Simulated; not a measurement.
# Do the potentials matter for GW? Te2Mo (P6_3/mmc) at Γ

Aim: G0W0 levels of Te2Mo (P6_3/mmc) at Γ with PAW set soft_1, hard PAW, norm-conserving and all-electron data.

Method: G0W0 on PBE, plane waves, several kinds of atomic data.

### Step 1. Set-up

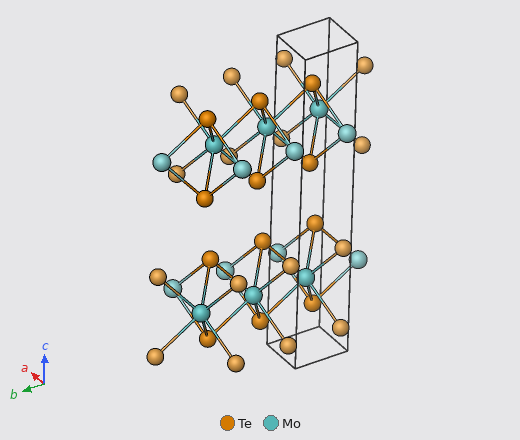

The cell as given, from a free direction (tellurium orange, molybdenum teal). 1×3×1 cells are drawn. Some periodic images of atoms are drawn too.

Structure file:

```cif
data_structure
_symmetry_space_group_name_H-M 'P 1'
_symmetry_Int_Tables_number 1
_cell_length_a 3.5182
_cell_length_b 3.5182
_cell_length_c 13.9736
_cell_angle_alpha 90.000
_cell_angle_beta 90.000
_cell_angle_gamma 120.000
_cell_volume 149.79
loop_
_atom_site_label
_atom_site_type_symbol
_atom_site_fract_x
_atom_site_fract_y
_atom_site_fract_z
_atom_site_occupancy
Te1 Te 0.33333 0.66667 0.62100 1
Te2 Te 0.66667 0.33333 0.12100 1
Te3 Te 0.33333 0.66667 0.87900 1
Te4 Te 0.66667 0.33333 0.37900 1
Mo5 Mo 0.33333 0.66667 0.25000 1
Mo6 Mo 0.66667 0.33333 0.75000 1
```

The cell and positions come from the Crystallography Open Database and are kept as given unless a step says otherwise. Spin-orbit coupling is left out unless a step names it.

### Step 2. PAW set soft_1 data

Now the one-shot GW correction: screening in the RPA, then the self-energy of the levels asked for. This step takes PAW set soft_1 files.

This step: G0W0 on PBE, plane waves, PAW; PAW set soft_1.

Contents of input.yaml:

```yaml
crystal:
  lattice:
    - [3.5182, 0.0, 0.0]
    - [-1.7591, 3.0468505756, 0.0]
    - [0.0, 0.0, 13.9736]
  atoms:
    - { symbol: Te, position: [0.3333333333, 0.6666666667, 0.621] }
    - { symbol: Te, position: [0.6666666667, 0.3333333333, 0.121] }
    - { symbol: Te, position: [0.3333333333, 0.6666666667, 0.879] }
    - { symbol: Te, position: [0.6666666667, 0.3333333333, 0.379] }
    - { symbol: Mo, position: [0.3333333333, 0.6666666667, 0.25] }
    - { symbol: Mo, position: [0.6666666667, 0.3333333333, 0.75] }
kpoints:
  mp_grid: { grid: [6, 6, 2] }
hamiltonian:
  xc: pbe
  pseudopotentials: { kind: paw, paw: { folder: soft_1 } }
scf:
  occupations: { method: fixed }
gw:
  n_empty_bands: 624
  ecut_chi: 150.0
  qp_bands: [v6, c3]
  qp_kpoints: [[0, 0, 0]]
  screening: { model: contour_deformation }
```

Launch:

```console
$ dft run input.yaml --threads 3 --pin off --max-ram 92160MiB --backend cuda --events-out ev --progress --plain --runs-dir out --devices 1 --max-vram 13GiB
```

Numbers of over 12 decimals in the logs are rounded to 6 here.

Output:

```text
GPUs: using 1 of 1 available (devices: 1).
Engine: dft, x86_64-unknown-linux-gnu
Pseudopotentials: kind: paw
Pseudopotential: Te, paw, valence charge 16, recommended cutoff 420 eV (normal), soft_1/Te.paw
Pseudopotential: Mo, paw, valence charge 14, recommended cutoff 420 eV (normal), soft_1/Mo.paw
Functional definition: PBE
  parameter kappa = 0.804
  parameter beta = 0.066725
  exchange = pbe_x(kappa = kappa, mu = beta*pi^2/3)
  correlation = pbe_c(beta = beta)
device memory: the entry about to start is reckoned to put 2.7 GiB on a device that reports 29.0 GiB free (of which the cap on the GPU budget leaves the run 13.0 GiB)
GPU FFT provider: cuFFT
GPU libraries: cuBLAS 13.8.2, cuFFT 12.4.0, cuSOLVER 12.3.4
Crystal: 6 atoms, lattice volume = 149.789 Å³
Basis set: ecut = 420 eV, 2909 PW (Γ)
Bands: 56, of which v1, the nominal top of the filled ones, is band 46 counted from 1 (45 counted from 0)
Symmetry: 24 space group operations
Space group: P63/mmc (ITA 194), of the structure as read, at distance tolerance 5.3e-5 Å
k-points: 14 of 72
Non-local potential: Te, projectors of the file, l = 0: 2, l = 1: 2, l = 2: 2, l = 3: 1
Non-local potential: Mo, projectors of the file, l = 0: 3, l = 1: 2, l = 2: 2, l = 3: 1
PAW form: soft (Blöchl's): semilocal exchange-correlation on the pseudo side does not see the compensation charge
PAW one-centre angular grid: Te, 590 points (default); XC on 64 Gauss nodes
PAW one-centre angular grid: Mo, 590 points (default); XC on 64 Gauss nodes
Initial density: superposition of atomic densities (chi_scale 0.1, normalization cell, long waves kept (reshape's long-wave potential 0.01 eV rms))
Initial wavefunctions: pseudopotential atomic-orbital guess
GPU buffer pool allocated for 55296 grid points (all kernels)
GPU transforms: local potential and band sums: pruned to the plane-wave sphere, on 24×24×96
Functional: x = pbe(κ = 0.804, μ = 0.219515), c = pbe(β = 0.066725)
SCF iter   1: F=—  HF=-37835.277720 eV  |F-HF|=—  |Δ(HF+E_count)|=         —  Δρ=5.47e-2  dr2=6.43e0  ethr=3.10e-3  ⟨swp⟩=5.0  Hψ=2550  notcnv=0  defer=95
preconditioner: auto → Resta (q_TF=auto, 2.515 Å⁻¹)  ε∞=6.4  [insulator: Δε(μ)=0.754 eV  Ē_g=7.846 eV  n_scr=52 (ndim 8)  ℏωp=18.2 eV  f_vac=0.007  ε∞_Penn≈6.4]
SCF iter   2: F=—  HF=-37834.198158 eV  |F-HF|=—  |Δ(HF+E_count)|=    1.08e0  Δρ=2.11e-2  dr2=2.48e0  ethr=3.10e-3  ⟨swp⟩=3.0  Hψ=1386  notcnv=0  defer=98
SCF iter   3: F=—  HF=-37833.940722 eV  |F-HF|=—  |Δ(HF+E_count)|=   2.57e-1  Δρ=1.39e-2  dr2=4.25e-1  ethr=2.70e-3  ⟨swp⟩=1.9  Hψ=869  notcnv=0  defer=88
SCF iter   4: F=—  HF=-37833.845632 eV  |F-HF|=—  |Δ(HF+E_count)|=   9.51e-2  Δρ=1.94e-3  dr2=6.95e-3  ethr=4.62e-4  ⟨swp⟩=2.3  Hψ=1069  notcnv=0  defer=104
SCF iter   5: F=—  HF=-37833.847046 eV  |F-HF|=—  |Δ(HF+E_count)|=   1.41e-3  Δρ=6.74e-4  dr2=1.18e-3  ethr=7.56e-6  ⟨swp⟩=2.2  Hψ=1172  notcnv=0  defer=110
SCF iter   6: F=—  HF=-37833.847295 eV  |F-HF|=—  |Δ(HF+E_count)|=   2.49e-4  Δρ=2.19e-4  dr2=1.33e-4  ethr=1.28e-6  ⟨swp⟩=2.0  Hψ=1014  notcnv=0  defer=110
SCF iter   7: F=—  HF=-37833.847354 eV  |F-HF|=—  |Δ(HF+E_count)|=   5.96e-5  Δρ=5.70e-5  dr2=5.43e-6  ethr=1.44e-7  ⟨swp⟩=2.0  Hψ=958  notcnv=0  defer=79
SCF iter   8: F=—  HF=-37833.847362 eV  |F-HF|=—  |Δ(HF+E_count)|=   7.92e-6  Δρ=1.79e-5  dr2=6.12e-7  ethr=5.90e-9  ⟨swp⟩=2.5  Hψ=1295  notcnv=0  defer=40
SCF iter   9: F=-37833.847363 eV  HF=-37833.847363 eV  |F-HF|=7.29e-9  |Δ(HF+E_count)|=   4.74e-7  Δρ=4.86e-6  dr2=2.98e-8  ethr=1.09e-10  ⟨swp⟩=11.6  Hψ=3206  notcnv=0
SCF 1 converged in 9 iterations: F = -37833.847363 eV  dr2 = 2.98e-8
[...]
device memory: the entry about to start is reckoned to put 3.3 GiB (of the 3.4 GiB reckoned in all, the device holds 0.1 GiB already) on a device that reports 36.2 GiB free (of which the cap on the GPU budget leaves the run 13.0 GiB)
NSCF: frozen V_eff on 14 k-points
[...]
device memory: the entry about to start is reckoned to put 5.9 GiB on a device that reports 36.6 GiB free (of which the cap on the GPU budget leaves the run 13.0 GiB)
NSCF: frozen V_eff on 14 k-points
G₀W₀ screening: q 1/14
[... further progress lines ...]
SCF converged after 9 iterations
Free energy (F): -37833.847363 eV
Harris-Foulkes:  -37833.847363 eV  (|F-HF|=7.29e-9)
Internal energy: -37833.847363 eV  (E = F + TS)
E sigma→0 (E₀):  -37833.847363 eV
Fermi energy:    12.459033 eV
--- Per-component energies (eV) ---
  E_band       = -1145.506644
  E_kinetic    = 1536.879433
  E_local      = -8837.586825  (includes V_loc(G=0)·N_el)
  E_nonlocal   = 565.165906
  E_hartree    = 4173.436817
  E_xc         = -842.791662
  E_vxc        = -848.044404  (∫ρ·V_xc dr)
  E_paw        = -25112.329881  (= ΣΔE_a)
  E_vpaw       = -1908.792932  (= ΣTr[D̂ρ^β])
  E_aug_tail   = 0.000465  (compensation charges beyond the density's cutoff)
  E_ewald      = -9316.621616
  E_smearing   = -0.000000  (= −TS)
  E_closure    = -0.000000  (closes the sum)
  Σ components = -37833.847363   (vs F -37833.847363, Δ=0.00e0)
--- Band table (eV; the first three rows and the last of 14) ---
  k-point 0: bands = [... 42 lower, 11.4458, 11.4458, 12.1360, 12.4590, 15.3632, 15.3632, 15.4961, 15.4961, ... 6 higher]
  k-point 1: bands = [... 42 lower, 11.4282, 11.4282, 12.3779, 12.3779, 15.4009, 15.4009, 15.4009, 15.4009, ... 6 higher]
  k-point 2: bands = [... 42 lower, 11.2319, 11.4698, 12.0142, 12.1763, 14.2634, 14.5308, 14.5575, 14.7996, ... 6 higher]
  k-point 13: bands = [... 42 lower, 10.4647, 10.4647, 12.2496, 12.2496, 13.4386, 13.4386, 14.0857, 14.0857, ... 6 higher]
--- G₀W₀: contour deformation, 7 samples at zero and on the imaginary axis and 1 off it, 72 q-points, 624 empty bands' worth ---
  eigenvalues of the whole cell's RPA ε∞ on this k-mesh (on a slab, of 1 + 4πα/V) = 10.6658, 19.5869, 19.5869; static W/v taken at q = 0 is 0.054146
  bands read: the sum over 670 bands ends inside a degenerate multiplet in 2 slots, whose members it reads at an even weight; the widest, k=1: bands 669 to 672 (counted from 1) at 2/4 each
    ik  band        ε_KS         Σx   Σc(E_QP)       V_xc       Z   E_QP_lin       E_QP  E_QP is
     0    41     11.4103   -19.7269     0.8900   -18.8007  0.7255    11.3741    11.3742  root
     0    42     11.4103   -19.7269     0.8900   -18.8007  0.7255    11.3741    11.3742  root
     0    43     11.4458   -19.8025     0.8543   -18.9247  0.7256    11.4223    11.4223  root
     0    44     11.4458   -19.8025     0.8543   -18.9247  0.7256    11.4223    11.4223  root
     0    45     12.1360   -16.2208     1.0256   -14.7019  0.7658    11.6376    11.6426  root
     0    46     12.4590   -18.8309     0.2538   -18.5248  0.7228    12.4068    12.4069  root
     0    47     15.3632   -12.6050    -4.1528   -16.8101  0.7291    15.4155    15.4154  root
     0    48     15.3632   -12.6050    -4.1528   -16.8101  0.7291    15.4155    15.4154  root
     0    49     15.4961   -12.5105    -4.2235   -16.7744  0.7274    15.5366    15.5366  root
```

Run time: 33 s. Hardware: 1 × NVIDIA H100 80GB HBM3 (shared by 6 runs) with 3 threads of AMD EPYC 7R13 (Zen 3), shared host; peak memory 1.9 GiB.

Reading the cycles: dr2 is the Hartree energy of the density residual (eV), the measure of convergence; HF is the Harris–Foulkes estimate of the energy, which meets the free energy F at convergence.

Numbers from this step:

```
bands summed                                 : 670
RPA ε∞ on this mesh (eigenvalues)            : 10.67, 19.59, 19.59
plane waves in the screening matrix          : 639
q-points in the mesh                         : 72
least direct G0W0 gap on the computed points : 3.009 eV
```

### Step 3. Hard PAW data

This step: G0W0 on PBE, plane waves, PAW.

input.yaml: that of step 2 with these lines changed.

```diff
@@ -16,3 +16,3 @@
   xc: pbe
-  pseudopotentials: { kind: paw, paw: { folder: soft_1 } }
+  pseudopotentials: { kind: paw, source: dft }
 scf:
```

Output:

```text
GPUs: using 1 of 1 available (devices: 1).
[...]
GPU FFT provider: cuFFT
GPU libraries: cuBLAS 13.8.2, cuFFT 12.4.0, cuSOLVER 12.3.4
Crystal: 6 atoms, lattice volume = 149.789 Å³
Basis set: ecut = 640 eV, 5559 PW (Γ)
Bands: 56, of which v1, the nominal top of the filled ones, is band 46 counted from 1 (45 counted from 0)
Symmetry: 24 space group operations
[...]
k-points: 14 of 72
[...]
GPU buffer pool allocated for 108000 grid points (all kernels)
[...]
SCF iter   1: F=—  HF=-37846.277984 eV  |F-HF|=—  |Δ(HF+E_count)|=         —  Δρ=5.47e-2  dr2=6.32e0  ethr=3.10e-3  ⟨swp⟩=5.4  Hψ=2591  notcnv=0  defer=79
[...]
SCF iter  10: F=-37844.803715 eV  HF=-37844.803715 eV  |F-HF|=1.67e-10  |Δ(HF+E_count)|=   8.37e-9  Δρ=1.11e-6  dr2=1.65e-9  ethr=1.09e-10  ⟨swp⟩=3.0  Hψ=1665  notcnv=0
SCF 1 converged in 10 iterations: F = -37844.803715 eV  dr2 = 1.65e-9
[...]
NSCF: frozen V_eff on 14 k-points
[...]
G₀W₀ screening: q 1/14
[... further progress lines ...]
SCF converged after 10 iterations
Free energy (F): -37844.803715 eV
[...]
Internal energy: -37844.803715 eV  (E = F + TS)
E sigma→0 (E₀):  -37844.803715 eV
Fermi energy:    13.093940 eV
[...]
--- Band table (eV; the first three rows and the last of 14) ---
  k-point 0: bands = [... 42 lower, 12.0802, 12.0802, 12.7701, 13.0939, 15.9974, 15.9974, 16.1303, 16.1303, ... 6 higher]
  k-point 1: bands = [... 42 lower, 12.0626, 12.0626, 13.0126, 13.0126, 16.0352, 16.0352, 16.0352, 16.0352, ... 6 higher]
  k-point 2: bands = [... 42 lower, 11.8665, 12.1046, 12.6492, 12.8110, 14.8984, 15.1656, 15.1925, 15.4341, ... 6 higher]
  k-point 13: bands = [... 42 lower, 11.0994, 11.0994, 12.8843, 12.8843, 14.0741, 14.0741, 14.7211, 14.7211, ... 6 higher]
[...]
0    41     12.0447   -19.7227     0.8605   -18.7963  0.7254    11.9788    11.9789  root
     0    42     12.0447   -19.7227     0.8605   -18.7963  0.7254    11.9788    11.9789  root
     0    43     12.0802   -19.7983     0.8246   -18.9204  0.7255    12.0268    12.0269  root
     0    44     12.0802   -19.7983     0.8246   -18.9204  0.7255    12.0268    12.0269  root
     0    45     12.7701   -16.2160     1.0002   -14.6944  0.7658    12.2431    12.2488  root
     0    46     13.0939   -18.8278     0.2258   -18.5227  0.7227    13.0145    13.0147  root
     0    47     15.9974   -12.6040    -4.1839   -16.8032  0.7292    16.0127    16.0127  root
     0    48     15.9974   -12.6040    -4.1839   -16.8032  0.7292    16.0127    16.0127  root
     0    49     16.1303   -12.5095    -4.2544   -16.7665  0.7274    16.1330    16.1330  root
```

Elapsed: 38 s, on 1 × NVIDIA H100 80GB HBM3 (shared by 6 runs) with 3 threads; peak memory 2.4 GiB.

This step gave:

* bands summed: 670
* RPA ε∞ on this mesh (eigenvalues): 10.67, 19.59, 19.59
* plane waves in the screening matrix: 639
* q-points in the mesh: 72
* least direct G0W0 gap on the computed points: 2.998 eV

### Step 4. Norm-conserving data

This step: G0W0 on PBE, plane waves, norm-conserving pseudopotentials.

input.yaml: that of step 3 with these lines changed.

```diff
@@ -16,3 +16,3 @@
   xc: pbe
-  pseudopotentials: { kind: paw, source: dft }
+  pseudopotentials: { kind: nc }
 scf:
```

Output:

```text
GPUs: using 1 of 1 available (devices: 1).
[...]
GPU FFT provider: cuFFT
GPU libraries: cuBLAS 13.8.2, cuFFT 12.4.0, cuSOLVER 12.3.4
Crystal: 6 atoms, lattice volume = 149.789 Å³
Basis set: ecut = 1120 eV, 12821 PW (Γ)
Bands: 56, of which v1, the nominal top of the filled ones, is band 46 counted from 1 (45 counted from 0)
Symmetry: 24 space group operations
[...]
k-points: 14 of 72
[...]
0    44     11.7628   -19.7880     0.8287   -18.9143  0.7255    11.7178    11.7179  root
     0    45     12.4611   -16.2020     1.0424   -14.6891  0.7659    11.9861    11.9906  root
     0    46     12.7829   -18.8110     0.2292   -18.5108  0.7228    12.7118    12.7119  root
     0    47     15.6762   -12.6045    -4.1433   -16.8123  0.7292    15.7408    15.7406  root
     0    48     15.6762   -12.6045    -4.1433   -16.8123  0.7292    15.7408    15.7406  root
     0    49     15.8086   -12.5099    -4.2124   -16.7765  0.7275    15.8629    15.8628  root
[key lines of the parts left out:]
SCF converged after 9 iterations
Free energy (F): -15230.651256 eV
Fermi energy:    12.782871 eV
```

Wall time 64 s (1 × NVIDIA H100 80GB HBM3 (shared by 6 runs) with 3 threads); peak memory 3.7 GiB; 1.8 min of CPU time.

This step gave:

```yaml
bands_summed: 670
rpa_eps_infinity_on_this_mesh_eigenvalues: 10.71, 19.64, 19.64
plane_waves_in_the_screening_matrix: 639
least_direct_g0w0_gap_on_the_computed_points: 3.029 eV
```

### Step 5. All-electron data

This step: G0W0 on PBE, plane waves, all-electron datasets made for the crystal.

input.yaml: that of step 4 with these lines changed.

```diff
@@ -16,3 +16,3 @@
   xc: pbe
-  pseudopotentials: { kind: nc }
+  pseudopotentials: { kind: all_electron }
 scf:
```

Output:

```text
GPUs: using 1 of 1 available (devices: 1).
[...]
GPU FFT provider: cuFFT
GPU libraries: cuBLAS 13.8.2, cuFFT 12.4.0, cuSOLVER 12.3.4
Crystal: 6 atoms, lattice volume = 149.789 Å³
Basis set: ecut = 2805 eV, 50641 PW (Γ), exchange–correlation on 128×128×486 points (8 copies of the dense FFT grid, shifted against one another)
Bands: 176, of which v1, the nominal top of the filled ones, is band 146 counted from 1 (145 counted from 0)
[...]
0   144     17.9813   -19.7931     0.8208   -18.9240  0.7257    17.9329    17.9330  root
     0   145     18.6692   -16.2104     1.0139   -14.6988  0.7659    18.1662    18.1715  root
     0   146     18.9944   -18.8214     0.2219   -18.5238  0.7230    18.9186    18.9187  root
     0   147     21.8984   -12.5737    -4.1762   -16.7875  0.7288    21.9360    21.9359  root
     0   148     21.8984   -12.5737    -4.1762   -16.7875  0.7288    21.9360    21.9359  root
     0   149     22.0313   -12.4774    -4.2462   -16.7495  0.7259    22.0572    22.0572  root
[key lines of the parts left out:]
SCF converged after 10 iterations
Free energy (F): -959894.676703 eV
Fermi energy:    18.994385 eV
```

Run time: 6.7 min. Hardware: 1 × NVIDIA H100 80GB HBM3 (shared by 6 runs) with 3 threads; peak memory 13 GiB.

This step gave:

```yaml
bands_summed: 770
rpa_eps_infinity_on_this_mesh_eigenvalues: 10.66, 19.59, 19.59
plane_waves_in_the_screening_matrix: 639
least_direct_g0w0_gap_on_the_computed_points: 3.017 eV
```

### Step 6. The levels at Γ

PBE levels at Γ, in eV from the top filled level at Γ, which need not be the valence top:

| band | PAW set soft_1 | hard PAW | norm-conserving | all-electron |
| --- | --- | --- | --- | --- |
| v6 | -1.049 | -1.049 | -1.056 | -1.048 |
| v5 | -1.049 | -1.049 | -1.056 | -1.048 |
| v4 | -1.013 | -1.014 | -1.020 | -1.013 |
| v3 | -1.013 | -1.014 | -1.020 | -1.013 |
| v2 | -0.323 | -0.324 | -0.322 | -0.325 |
| v1 | 0.000 | 0.000 | 0.000 | 0.000 |
| c1 | 2.904 | 2.904 | 2.893 | 2.904 |
| c2 | 2.904 | 2.904 | 2.893 | 2.904 |
| c3 | 3.037 | 3.036 | 3.026 | 3.037 |

G0W0 levels at Γ, in eV from the top filled level at Γ, which need not be the valence top:

| band | PAW set soft_1 | hard PAW | norm-conserving | all-electron |
| --- | --- | --- | --- | --- |
| v6 | -1.033 | -1.036 | -1.041 | -1.033 |
| v5 | -1.033 | -1.036 | -1.041 | -1.033 |
| v4 | -0.985 | -0.988 | -0.994 | -0.986 |
| v3 | -0.985 | -0.988 | -0.994 | -0.986 |
| v2 | -0.764 | -0.766 | -0.721 | -0.747 |
| v1 | 0.000 | 0.000 | 0.000 | 0.000 |
| c1 | 3.008 | 2.998 | 3.029 | 3.017 |
| c2 | 3.008 | 2.998 | 3.029 | 3.017 |
| c3 | 3.130 | 3.118 | 3.151 | 3.139 |

Times are wall times on 1 × NVIDIA H100 80GB HBM3 (shared by 6 runs) with 3 threads of AMD EPYC 7R13 (Zen 3), shared host, good to a factor of about two.

| data | cutoff (eV) | plane waves | electrons | time | host memory (GiB) |
| --- | --- | --- | --- | --- | --- |
| PAW set soft_1 | 420 | 2909 | 92.0 | 33 s | 1.9 |
| hard PAW | 640 | 5559 | 92.0 | 38 s | 2.4 |
| norm-conserving | 1120 | 12821 | 92.0 | 64 s | 3.7 |
| all-electron | 2805 | 50641 | 292.0 | 6.7 min | 13 |

### Step 7. Outcome

| Quantity | Value |
| --- | --- |
| PAW set soft_1 | direct gap at Γ 3.01 eV (start 2.90 eV) |
| hard PAW | direct gap at Γ 3.00 eV (start 2.90 eV) |
| norm-conserving | direct gap at Γ 3.03 eV (start 2.89 eV) |
| all-electron | direct gap at Γ 3.02 eV (start 2.90 eV) |
| settings | 6×6×2 mesh, 624 empty bands, screening to 150 eV |

In words: Against the all-electron run, the direct G0W0 gap at Γ differs by −0.01 eV (PAW set soft_1), −0.02 eV (hard PAW) and +0.01 eV (norm-conserving), and the starting gap by +0.0002, −0.0005 and −0.01 eV. The largest difference in any level is +0.03 eV, for v2 on norm-conserving data. All runs share mesh, empty bands and screening cutoff, which are modest; harder data converge more slowly in bands, so part of the differences is basis error. The many-body steps are scalar-relativistic: spin-orbit coupling is not in them.

[Paths, hosts, dates, memory and timing lines, banners, echoed tables and standing remarks are left out of the program output.]

[Logs are printed without paths, hosts, clocks, repeated set-up lines and the standing remarks that a program may print on its own settings, such as how far it seeks lower states.]

[Runs of the session that timed out or met a known fault of the program may be left out.]

[Cells called generated may have been cut or substituted from an entry of the Crystallography Open Database or the Materials Project.]

[Hosts, paths, dates, database ids (printed as entryN), source tags and the programs' standing remarks are cut or masked in the printed files.]
